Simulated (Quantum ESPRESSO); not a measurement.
# Structure of CaC₂

CaC₂ in the tetragonal space group I4/mmm; a = 3.888 Å and c = 6.387 Å. Cell and atoms were relaxed with PBE in Quantum ESPRESSO.

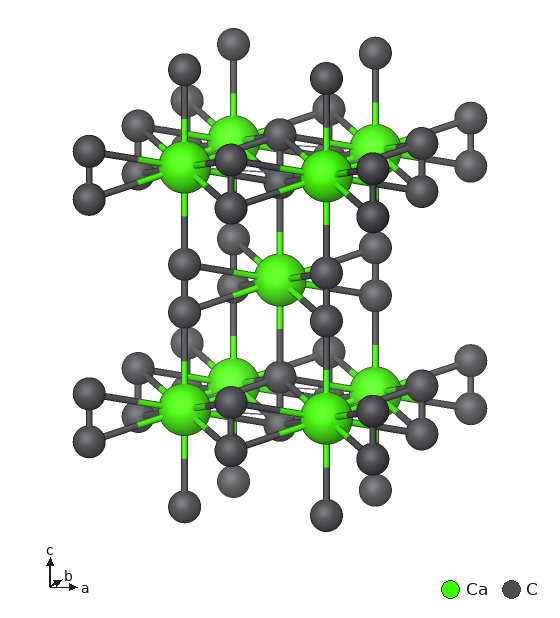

Atoms beyond the cell are drawn where they complete the neighbours of those inside.

**How many C atoms surround each Ca, and how far away?** Ten C, two at 2.56 Å and eight at 2.82 Å.

**And seen from C: to which atoms is it bound?** To one C and five Ca.

The structure is taken as given: this run doesn't tell whether it is the form that the compound takes at room conditions.

Run time: 49 s on 4 MPI ranks of Intel Xeon at 2.30GHz, shared host (Quantum ESPRESSO's pw.x, cell relaxation, PBE, CaC2, 3 atoms, k-mesh 8×8×8, cutoff 612.3 eV).

[This study's Quantum ESPRESSO runs used version 7.5.]
